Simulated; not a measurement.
# Run report: RbBr, single-point calculation

- system: RbBr (I4/mmm, 2 atoms in the cell)
- method: DFT, r2SCAN, PAW with the program's default frozen-core files, scalar-relativistic; levels at fixed fractional wave vectors of a strained or displaced cell, no spin polarisation

The structure derives from an entry of the Crystallography Open Database. It belongs to a series of runs on one base structure; here: film at in-plane strain +0.02. Figures and captions count atoms from 1; the log counts them from 0 in places.

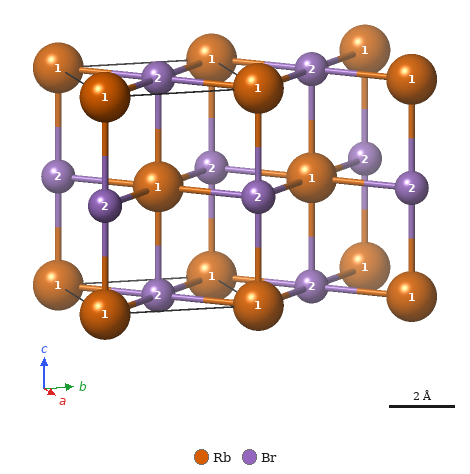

**Figure 1.** The input geometry (ball-and-stick view of the cell 2 times as large as that of the calculation, set on its symmetry axes, repeated 1 × 2 × 1, seen slightly off an axis; atoms are numbered from 1 in the order of the input).

**The input**
```yaml
crystal:
  lattice:
    - [3.53096895807, 3.53096895807, 0.0]
    - [-3.53096895807, 3.53096895807, 0.0]
    - [0.0, 3.53096895807, 3.44700885488]
  atoms:
    - { symbol: Rb, position: [0.0, 0.0, 0.0] }
    - { symbol: Br, position: [0.5, 0.5, 0.0] }
kpoints:
  mp_grid: { grid: [6, 6, 6] }
scf:
  occupations: { method: fixed }
  convergence: { dr2_threshold: 1.0e-10 }
hamiltonian:
  xc: r2scan
  pseudopotentials: { kind: paw }
output:
  forces: true
  stress: true
  eigenstates:
    kpoints:
      - [0.0, 0.0, 0.0]
      - [-0.5, -0.5, -0.5]
      - [-0.5, 0.5, 0.0]
      - [0.0, 0.0, -0.5]
      - [0.0, -0.5, -0.5]
      - [0.0, 0.5, 0.0]
      - [-0.5, 0.0, 0.0]
      - [-0.5, 0.0, -0.5]
  eigenvalues: true
```

Run on 1 thread of Arm Neoverse V2, 24 GiB of memory available, shared host.

Launched with:
```bash
dft run input.yaml --threads 1 --pin off --max-ram 3072MiB --backend cpu --events-out ev --progress --plain --runs-dir out
```

**The program's output**
```
Engine: dft, aarch64-unknown-linux-gnu
Pseudopotentials: kind: paw
Pseudopotential: Rb, paw, valence charge 9, recommended cutoff 500 eV (meta_gga), Rb.paw
Pseudopotential: Br, paw, valence charge 7, recommended cutoff 500 eV (meta_gga), Br.paw
Functional definition: r2SCAN
  parameter k0 = 0.174
  parameter k1 = 0.065
  parameter a1 = 4.9479
  exchange = r2scan_x(k0 = k0, k1 = k1, a1 = a1)
  correlation = r2scan_c
Crystal: 2 atoms, lattice volume = 85.953 Å³
Basis set: ecut = 500 eV, 2157 PW (Γ), exchange–correlation on 160×160×144 points (64 copies of the dense FFT grid, shifted against one another)
Bands: 12, of which v1, the nominal top of the filled ones, is band 8 counted from 1 (7 counted from 0)
Symmetry: 16 space group operations
Space group: I4/mmm (ITA 139), of the structure as read, at distance tolerance 4.4e-5 Å
k-points: 30 of 216
Non-local potential: Rb, projectors of the file, l = 0: 3, l = 1: 2, l = 2: 2
Non-local potential: Br, projectors of the file, l = 0: 2, l = 1: 2, l = 2: 2
PAW form: soft (Blöchl's): semilocal exchange-correlation on the pseudo side does not see the compensation charge
PAW frozen core: Rb, regenerated for the run's functional (the file was generated under x = pbe(κ = 0.804, μ = 0.2195149727645171), c = pbe(β = 0.06672455060314922))
PAW frozen core: Br, regenerated for the run's functional (the file was generated under x = pbe(κ = 0.804, μ = 0.2195149727645171), c = pbe(β = 0.06672455060314922))
PAW one-centre angular grid: Rb, 302 points (default); XC on 160 Gauss nodes
PAW one-centre angular grid: Br, 302 points (default); XC on 160 Gauss nodes
Initial density: superposition of atomic densities (neutral atoms: chi_scale 0, normalization atom), corrected by the library's trained network
Initial wavefunctions: pseudopotential atomic-orbital guess
Functional: x = r2scan, c = r2scan; τ floored in thin density (d = 2e-4 eV/Å³)
SCF iter   1: F=—  HF=-6074.808763 eV  |F-HF|=—  |Δ(HF+E_count)|=         —  Δρ=2.44e-3  dr2=2.34e-3  dr2_τ=2.47e-3  ethr=1.77e-3  ⟨swp⟩=6.4  Hψ=2146  notcnv=0  defer=53
preconditioner: auto → none  [insulator: Δε(μ)=4.885 eV  Ē_g=14.084 eV  n_scr=14 (ndim 8)  ℏωp=15.0 eV  f_vac=0.097  ε∞_Penn≈2.1]
SCF iter   2: F=—  HF=-6074.825879 eV  |F-HF|=—  |Δ(HF+E_count)|=   1.71e-2  Δρ=1.34e-3  dr2=4.45e-4  dr2_τ=8.25e-5  ethr=1.47e-5  ⟨swp⟩=3.8  Hψ=1003  notcnv=0  defer=58
SCF iter   3: F=—  HF=-6074.826159 eV  |F-HF|=—  |Δ(HF+E_count)|=   2.80e-4  Δρ=2.71e-4  dr2=4.53e-5  dr2_τ=1.27e-5  ethr=2.78e-6  ⟨swp⟩=2.1  Hψ=604  notcnv=0  defer=59
SCF iter   4: F=—  HF=-6074.826167 eV  |F-HF|=—  |Δ(HF+E_count)|=   7.60e-6  Δρ=2.30e-5  dr2=5.17e-7  dr2_τ=5.19e-8  ethr=2.83e-7  ⟨swp⟩=2.0  Hψ=510  notcnv=0  defer=59
SCF iter   5: F=—  HF=-6074.826173 eV  |F-HF|=—  |Δ(HF+E_count)|=   6.81e-6  Δρ=7.97e-6  dr2=3.09e-8  dr2_τ=2.30e-8  ethr=3.23e-9  ⟨swp⟩=2.2  Hψ=628  notcnv=0  defer=30
SCF iter   6: F=—  HF=-6074.826173 eV  |F-HF|=—  |Δ(HF+E_count)|=   4.32e-8  Δρ=2.06e-6  dr2=2.11e-9  dr2_τ=1.80e-9  ethr=1.93e-10  ⟨swp⟩=2.0  Hψ=600  notcnv=0  defer=26
SCF iter   7: F=—  HF=-6074.826173 eV  |F-HF|=—  |Δ(HF+E_count)|=   2.90e-9  Δρ=5.38e-7  dr2=1.37e-10  dr2_τ=7.21e-12  ethr=1.32e-11  ⟨swp⟩=2.0  Hψ=598  notcnv=0  defer=26
SCF iter   8: F=-6074.826173 eV  HF=-6074.826173 eV  |F-HF|=1.82e-12  |Δ(HF+E_count)|=  1.18e-11  Δρ=1.05e-7  dr2=6.20e-12  dr2_τ=6.15e-13  ethr=1.00e-12  ⟨swp⟩=8.2  Hψ=2189  notcnv=0
SCF 1 converged in 8 iterations: F = -6074.826173 eV  dr2 = 6.20e-12
  greatest PAW one-centre occupation: 0.973 electrons in one spin orbital (limit 2), on the Rb atom at site 0 (counted from 0), in its partial waves of l = 0
```

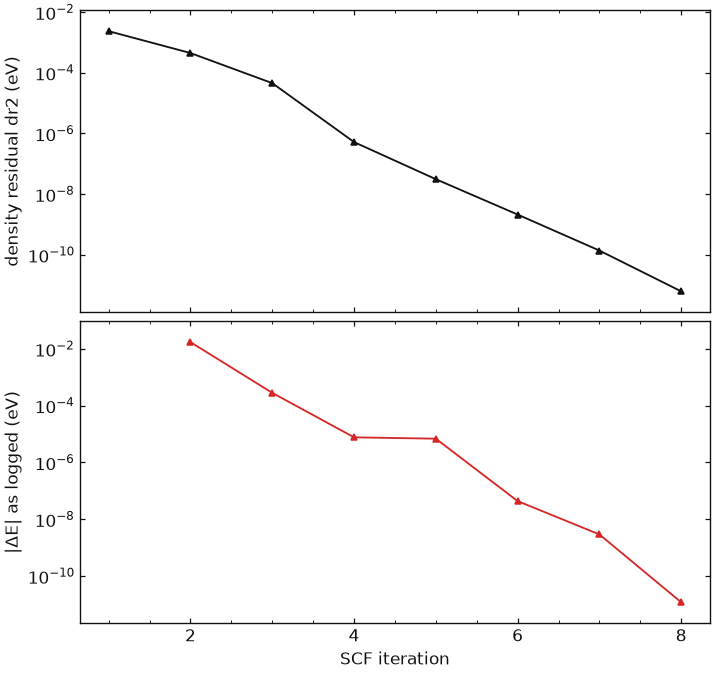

**Figure 2.** Convergence of the self-consistent field: density residual dr2 and size of the energy change against the SCF iteration. The residual falls at every step.

```
NSCF: frozen V_eff on 8 k-points
SCF converged after 8 iterations
Free energy (F): -6074.826173 eV
Harris-Foulkes:  -6074.826173 eV  (|F-HF|=1.82e-12)
Internal energy: -6074.826173 eV  (E = F + TS)
E sigma→0 (E₀):  -6074.826173 eV
Fermi energy:    0.408205 eV
--- Per-component energies (eV) ---
  E_band       = -124.711078
  E_kinetic    = 327.685444
  E_local      = -824.927585  (includes V_loc(G=0)·N_el)
  E_nonlocal   = 241.837812
  E_hartree    = 215.736493
  E_xc         = -376.418293
  E_vxc        = -267.042168  (∫ρ·V_xc dr)
  E_paw        = -4904.900301  (= ΣΔE_a)
  E_vpaw       = -48.064601  (= ΣTr[D̂ρ^β])
  E_aug_tail   = -0.000000  (compensation charges beyond the density's cutoff)
  E_vtau       = 14.327084  (kinetic-family band-sum trace: ∫τ·v_τ [+ j·A + Jᵃ·Aᵃ] dr)
  E_ewald      = -753.534621
  E_core_change = -0.305121  (= ΣΔE_core)
  E_smearing   = -0.000000  (= −TS)
  E_closure    = 0.000000  (closes the sum)
  Σ components = -6074.826173   (vs F -6074.826173, Δ=0.00e0)
--- Forces (eV/Å), atoms counted from 1 ---
  atom   1  Rb     0.00000000    -0.00000000     0.00000000
  atom   2  Br    -0.00000000     0.00000000     0.00000000
  max |Σ_I F_I| component: 6.02e-30 eV/Å
--- Stress (GPa, compression-positive) ---
       -0.629950       0.000000       0.000000
        0.000000      -0.629950       0.000000
        0.000000       0.000000       0.010056
  P = ⅓ Tr σ = -0.4166 GPa (-4.166 kbar)
--- Band table (eV; the first three rows and the last of 30) ---
  k-point 0: bands = ["-24.9408", "-12.1435", "-8.4478", "-8.4478", "-8.4461", "0.3863", "0.3863", "0.4082", "5.1945", "8.2120", "8.2120", "8.3498"]
  k-point 1: bands = ["-24.9384", "-12.1521", "-8.4623", "-8.4623", "-8.4155", "0.0273", "0.3307", "0.3307", "5.8930", "7.6431", "8.9053", "8.9053"]
  k-point 2: bands = ["-24.9338", "-12.1283", "-8.4918", "-8.4918", "-8.4856", "-0.1664", "0.2492", "0.2492", "6.8033", "7.1731", "9.9936", "10.5816"]
  k-point 29: bands = ["-24.9323", "-12.1176", "-8.5624", "-8.5180", "-8.4387", "-0.0200", "0.0220", "0.1374", "7.2114", "8.7729", "8.7827", "9.8919"]
```

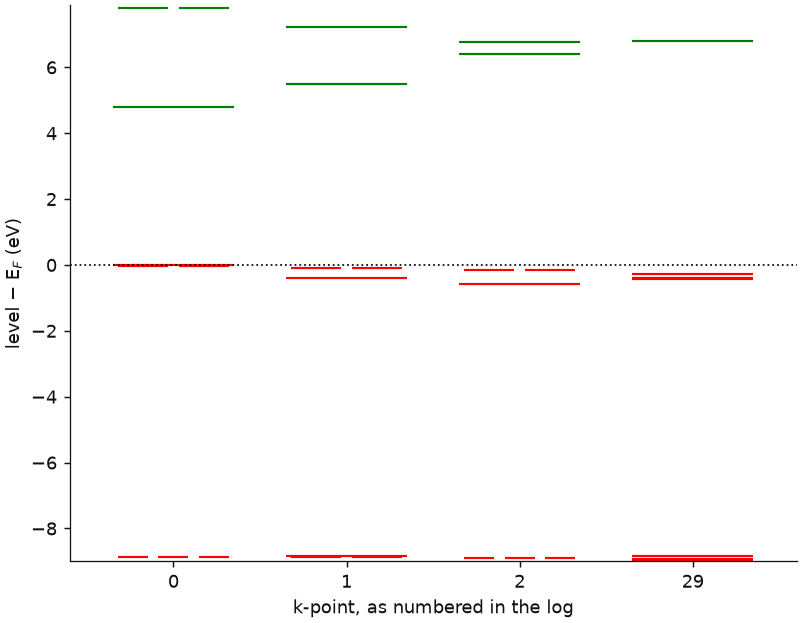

**Figure 3.** Kohn–Sham levels near the Fermi level (dotted) at the few k-points that the log prints; levels within 0.02 eV of each other stand side by side. Among these points the highest filled and lowest empty levels are 4.79 eV apart, which is the gap on the mesh.

**Results in brief**

```json
{"quantity": "outcome", "value": "converged"}
{"quantity": "space group (tolerance 0.01 Å)", "value": "I4/mmm (139)"}
{"quantity": "electrons treated", "value": "16"}
{"quantity": "free energy", "value": "−6074.8262 eV"}
{"quantity": "Fermi energy", "value": "0.408 eV"}
{"quantity": "gap on the k-point mesh", "value": "4.79 eV"}
{"quantity": "pressure", "value": "−0.42 GPa"}
{"quantity": "largest force (length of the vector)", "value": "under 0.001 eV/Å"}
{"quantity": "wall time", "value": "8.6 s"}
{"quantity": "peak memory", "value": "0.57 GiB"}
```
